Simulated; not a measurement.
# Charge state −1 of Li_i (10-fold void) in LiMgVO4 (Cmcm), part 2 of 2

Wanted: the geometry of Li_i (10-fold void) at charge −1 in LiMgVO4 (Cmcm), and the states that it brings. We take a cell of 56 host atoms with 1 Li put in.

Plane-wave PAW DFT, PBEsol; relaxation and single points of a defect supercell at fixed charge in a uniform background.

So far: Set-up; Geometry, PBEsol.

## (2) Geometry, PBEsol (continued)

Level of this step: plane-wave PAW DFT, PBEsol; relaxation of all atoms of a defect supercell at fixed charge in a uniform background.

Relaxation path:

```
step  energy less that of the first step (eV)  largest force component (eV/Å)
   1                                   0.0000                          5.7834
   2                                  -2.1818                          3.1483
   3                                  -2.9418                          1.2246
   4                                  -3.1733                          0.3095
   5                                  -3.1924                          0.0799
   6                                  -3.1953                          0.0272
   7                                  -3.1957                          0.0155
```

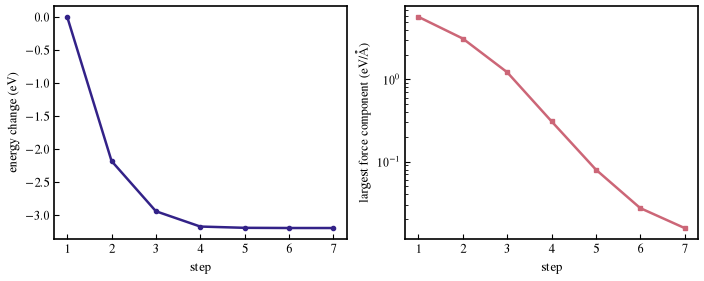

Energy and largest force along the relaxation.

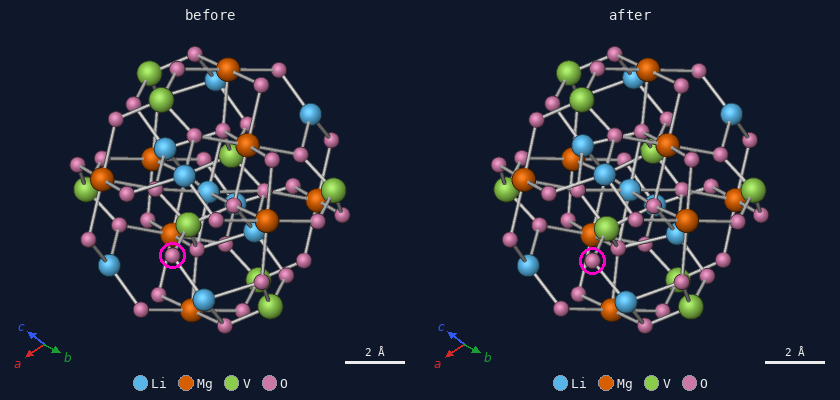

Before and after: the atoms that start within 5 Å of the centre. O39, which moves most, is ringed if it is among them.

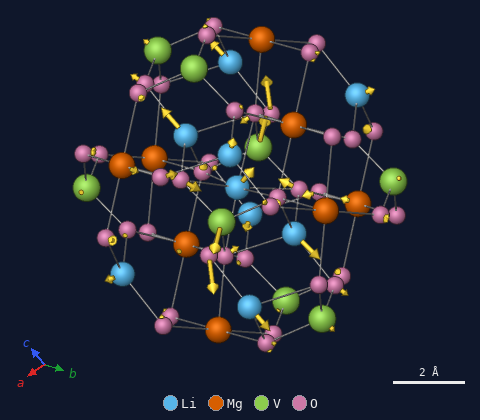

Displacements in the relaxation from the typed sites near the centre, exaggerated; the longest in the cell stands for 0.23 Å.

The atoms that moved most (Å, from the sites as typed, ahead of the random displacement):

```
atom      dx      dy      dz  length
 O39  -0.004   0.054   0.225   0.231
 O54   0.001  -0.054  -0.225   0.231
 V23   0.002   0.112   0.185   0.216
 V18  -0.005  -0.113  -0.184   0.216
 Li2   0.004   0.076  -0.119   0.141
 Li7   0.008  -0.074   0.117   0.138
Li57   0.116   0.004  -0.002   0.116
 Li3  -0.008  -0.063   0.090   0.110
```

The largest force component ends at 0.0155 eV/Å, within the tolerance of 0.02 eV/Å. The energy fell by 3.20 eV, counted from the randomly displaced start.

Neighbours of Li57 at the end:

```
atom  distance (Å)
 O45         2.037
 O31         2.038
 O34         2.058
 O52         2.064
 O44         2.145
 O25         2.153
 V23         2.207
 V18         2.208
 Li2         2.223
 Li7         2.228
```

## (3) Levels and charges at this geometry

Defect states can disperse in a cell of this size, so the energy is taken again at a 2×2×2 shifted mesh, on the relaxed structure. This run also reports how far each state near the gap is spread.

The sampling is now a 2×2×2 shifted mesh.

qm1.point/input.yaml reads:

```yaml
crystal:
  checkpoint: "../qm1.relax_smeared.run"
  host: checkpoint
total_charge: -1
basis:
  ecutwfc: 420
  xc_grid: 2
hamiltonian:
  xc: pbesol
kpoints:
  mp_grid: { grid: [2, 2, 2], shift: [0.5, 0.5, 0.5] }
scf:
  occupations: { method: fermi_dirac, width: 0.01 }
  max_iter: 60
output:
  forces: true
  eigenvalues: true
  charged_corrections:
    epsilon: [3.63, 3.69, 3.6]
    static_epsilon: [12.15, 8.58, 7.38]
    defect_position: [0.512065, 0.487935, 0.487935]
  eigenstates: { localisation: true }
  populations: true
  band_densities: [{ bands: [v1, v1] }, { bands: [c1, c1] }]
  write_density: true
  write_potential: true
  volumetric_format: npy
checkpoint:
  read: "../qm1.relax_smeared.run"
  write: "../qm1.point.run"
  compress: false
  write_wavefunctions: false
  write_every: 100000
```

Command:

```sh
$ dft run input.yaml --threads 4 --pin off --max-ram 7536MiB --backend cpu --events-out ev --progress --plain --runs-dir out
```

Numbers of over 12 decimals in the logs are rounded to 6 here.

Output:

```text
[...]
crystal.checkpoint: the structure is that of <dir>, a `relax` run, at its step 7: its result, under pbesol at a charge of -1 e; 57 atoms read, 0 with a starting moment; crystal.structure_sha256 for this input is
[...]
Crystal: 57 atoms, lattice volume = 599.453 Å³
Basis set: ecut = 420 eV, 11639 PW (Γ), exchange–correlation on 144×120×144 points (8 copies of the dense FFT grid, shifted against one another)
Bands: 259, of which v1, the nominal top of the filled ones, is band 202 counted from 1 (201 counted from 0)
Symmetry: 1 space group operations
[...]
k-points: 4 of 8 (time reversal used)
[...]
Stability of the state it starts from, as read at its close in the unpolarized treatment: not read negative (Ritz values of 1 − χ₀K, real part plus size of imaginary part, from 1.1 to 1.3, by its mixing steps under no symmetry)
[...]
iter 1 solved again at ethr=9.70e-5 eV; its pass at ethr=3.10e-3 eV (dr2=3.92e-1 eV) is discarded
[...]
SCF iter  11: F=-58204.096383 eV  HF=-58204.096384 eV  |F-HF|=6.49e-8  |Δ(HF+E_count)|=   3.42e-8  Δρ=3.07e-6  dr2=8.35e-8  ethr=2.48e-11  ⟨swp⟩=6.8  Hψ=5969  notcnv=0
SCF 1 converged in 11 iterations: F = -58204.096383 eV  dr2 = 8.35e-8
[...]
SCF converged after 11 iterations
Free energy (F): -58204.096383 eV
[...]
Internal energy: -58204.088442 eV  (E = F + TS)
E sigma→0 (E₀):  -58204.092413 eV
Entropy (-TS):   -0.007941 eV (-0.139 meV/atom)
Fermi energy:    9.060600 eV
[...]
--- Forces (eV/Å), atoms counted from 1 ---
  atom   1  Li     0.00597773     0.00834889    -0.00853602
  atom   2  Li     0.00254168    -0.01116118    -0.00666291
  [... 4 atoms left out ...]
  atom   7  Li    -0.00262042     0.01185585     0.00690460
  [... 10 atoms left out ...]
  atom  18  V      0.05110614     0.00134488    -0.04082472
  [... 4 atoms left out ...]
  atom  23  V     -0.05244754     0.00282527     0.04049214
  [... 1 atom left out ...]
  atom  25  O     -0.00387748    -0.00464410     0.05292578
  [... 5 atoms left out ...]
  atom  31  O      0.00096893    -0.01927351    -0.01690709
  [... 2 atoms left out ...]
  atom  34  O     -0.00130366     0.02069999     0.01844663
  [... 9 atoms left out ...]
  atom  44  O      0.00423127     0.00555376    -0.05072250
  atom  45  O     -0.02445835     0.02965390     0.01376957
  [... 6 atoms left out ...]
  atom  52  O      0.02408031    -0.03174146    -0.01618998
  [... 4 atoms left out ...]
  atom  57  Li     0.00187335    -0.00183436     0.00021377
  max |Σ_I F_I| component: 8.91e-5 eV/Å
[...]
F Makov-Payne    = n/a  (the rows are of the electrons' constant alone; dft place-levels tells what screens the charge)
[...]
--- Band table (eV) ---
[...]
[... further k-points left out ...]
--- Löwdin populations: 57 sites ---
  site symbol       q [e]
     0     Li      2.2987
     1     Li      2.2930
  [... 4 atoms left out ...]
     6     Li      2.2931
  [... 10 atoms left out ...]
    17      V     11.7886
  [... 4 atoms left out ...]
    22      V     11.7886
  [... 1 atom left out ...]
    24      O      6.8085
  [... 5 atoms left out ...]
    30      O      6.9893
  [... 2 atoms left out ...]
    33      O      6.9892
  [... 9 atoms left out ...]
    43      O      6.8094
    44      O      6.9900
  [... 6 atoms left out ...]
    51      O      6.9884
  [... 4 atoms left out ...]
    56     Li      2.2726
  spilling = 0.005894 (of n_electrons = 404.000000)
--- Band densities, each state counted as filled ---
  window                                       electrons  max residual (eV)  cut levels
  bands: [v1, v1]                               2.000000             4.5e-9           0
  bands: [c1, c1]                               2.000000             1.8e-7           0
```

Wall time 52 s (4 threads of Arm Neoverse V1, shared host); peak memory 3.1 GiB.

In the SCF lines HF is the Harris–Foulkes energy and dr2 the Hartree energy of the density residual, in eV; the loop may stop once dr2 is under the threshold and the program's other checks hold. Hψ counts applications of the Hamiltonian.

Under PBEsol at a 2×2×2 shifted mesh the largest force component on this structure is 0.06 eV/Å.

From eigenstates.tsv, first k-point; energies on the run's zero. The participation number counts the atoms that a state is spread over, of 57; bands count from 0.

```
spin  band  energy (eV)  occupation  participation  largest share on  share
both   196        4.939        2.00           18.3               O45   0.09
both   197        5.108        2.00           24.7               O39   0.07
both   198        5.179        2.00           30.4               O31   0.05
both   199        5.271        2.00           28.6               O44   0.05
both   200        5.370        2.00           23.5               O54   0.07
both   201        8.974        2.00           13.3               V18   0.14
both   202        9.104        0.03           11.1               V19   0.18
both   203        9.117        0.01           14.3               V18   0.13
both   204        9.137        0.00           10.9               V23   0.17
both   205        9.152        0.00            9.8               V22   0.21
both   206        9.174        0.00           12.5               V21   0.15
```

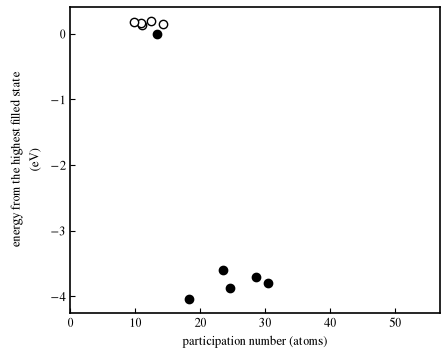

States next to the filling edge at the first k-point: energy against spread. Filled marks are occupied, open marks empty.

Löwdin populations of the atoms near the centre, and their excess over far atoms of the same element, which can also hold differences between inequivalent host sites (the log counts sites from 0):

```
atom  distance from the centre (Å)  electrons  excess
Li57                          0.12      2.273  -0.026
 O31                          1.96      6.989   0.107
 O45                          1.96      6.990   0.107
 O34                          2.14      6.989   0.107
 O52                          2.14      6.988   0.106
 O44                          2.15      6.809  -0.073
 O25                          2.15      6.809  -0.074
 V18                          2.21     11.789   0.069
```

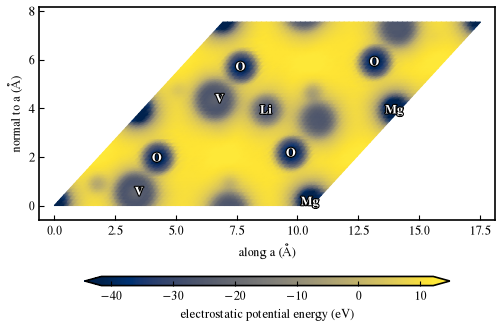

Electrostatic potential energy in the ac plane at fractional y = 0.488, through the centre, with atoms of Mg and V and O and Li within 0.45 Å of it. With pseudopotentials it is smooth inside the atoms' cores, unlike the true potential.

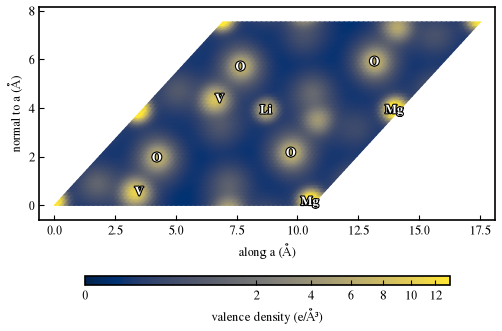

Valence density in the ac plane at fractional y = 0.488, through the centre, with atoms of Mg and V and O and Li within 0.45 Å of it. It is the smooth field of the valence electrons, not physical close to the nuclei. The colour scale is stretched toward low values.

From the caveats of place-levels on the PBEsol run of this state at a 2×2×2 shifted mesh, each cut to its opening words:

- charge −1: it parts from the run at its places by a charge that spreads by about 3 Å along one vector (1.3 Å or more is wide), by its potential at epsilon [3.63, 3.69, [...]
- charge −1: its alignment with the host at atomic sites is doubtful: the mean over the far sites moves by -0.0623 eV from their farther parts to their nearer, more than [...]
- charge −1: its displacements don't fall off away from the defect: farther atoms stand 0.085 Å off the host's places

## (4) What came out

| Quantity | Value |
| --- | --- |
| charge | −1 |
| total moment | none, the run has no spin polarisation |
| energy over the lowest state of this charge, uncorrected | 0.26 eV |
| energy gained in the first finished relaxation of this state as set up | 3.20 eV, from the start as set up |
| largest displacement from the places given at the start | 0.23 Å |
| neighbours of Li57 | O 2.04, O 2.04, O 2.06, O 2.06, O 2.14, O 2.15, V 2.21, V 2.21 Å |
| states at the filling edge | filled in part |

What this shows: At charge −1 the cell relaxes by 3.20 eV from its start (a figure that depends in part on that start) in its first finished relaxation; after the last one (PBEsol) atoms stand up to 0.23 Å from the places given at the start. place-levels (PBEsol) holds charge −1 at 2 μB (lowest) and 0 μB (0.17 eV over the lowest), and puts (0/−1) at 3.41 eV (with band filling) (no change of the lowest state) above the valence top, with a gap of 3.41 eV. Another run of this charge, with another spin or start, lies 0.26 eV lower under PBEsol at a 2×2×2 shifted mesh, so this is not the ground state. The energy fell by 3.196 eV from the randomly displaced start; against the sites as typed, O39 ends farthest off, by 0.23 Å. Under PBEsol at a 2×2×2 shifted mesh, some levels at the filling edge are filled in part, under a smearing of 0.01 eV. Fixed occupations did not converge here, and a width of 0.01 eV did. What this leaves open: the images are only 8.4 Å apart; PBEsol makes the gap too small and tends to spread out bound carriers.

[Logs are printed without paths, hosts, clocks, repeated set-up lines and the standing remarks that a program may print on its own settings, such as how far it seeks lower states.]

[Hosts, paths, dates, database ids (printed as entryN), source tags and the programs' standing remarks are cut or masked in the printed files.]

[A defect's name tells the site on which it was built; relaxed atoms can leave that site.]

[For some hosts the program warned that the k-mesh of the response run may be too coarse for force constants and the static dielectric constant; such warnings are not shown here.]
